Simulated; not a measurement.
# How the magnetic order of FeNi₃ melts

Awaruite (FeNi₃), cubic, space group Pm3̄m (No. 221); a = 3.545 Å. Classical Heisenberg spins (864 of them), simulated by Monte Carlo with exchange couplings computed with PBEsol.

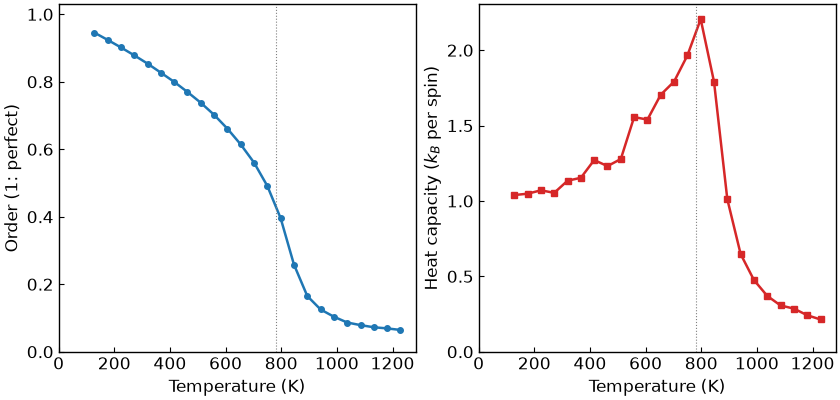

The heat capacity peaks near 781 K, where the ferromagnetic order breaks down; the grid of temperatures makes this uncertain by some 48 K. Mean-field theory with the same couplings puts the transition at 1066 K, about 40 % higher, because it leaves out the fluctuations of neighbouring spins. Couplings and temperature belong to the order that was computed; the real material may order differently. Above the peak a little order remains because the simulated piece of crystal is finite, and the scatter of the points is statistical. Towards low temperature the heat capacity tends to one k_B per spin, not to zero: the spins are classical vectors.

Run time: 9.4 min on 4 threads of Arm Neoverse V1, shared host (SCF, exchange couplings and bands, from a saved state, PBEsol, spin-polarised, FeNi3, 4 atoms, k-mesh 10×10×10, cutoff 420 eV). The earlier runs whose files it reads are not counted.
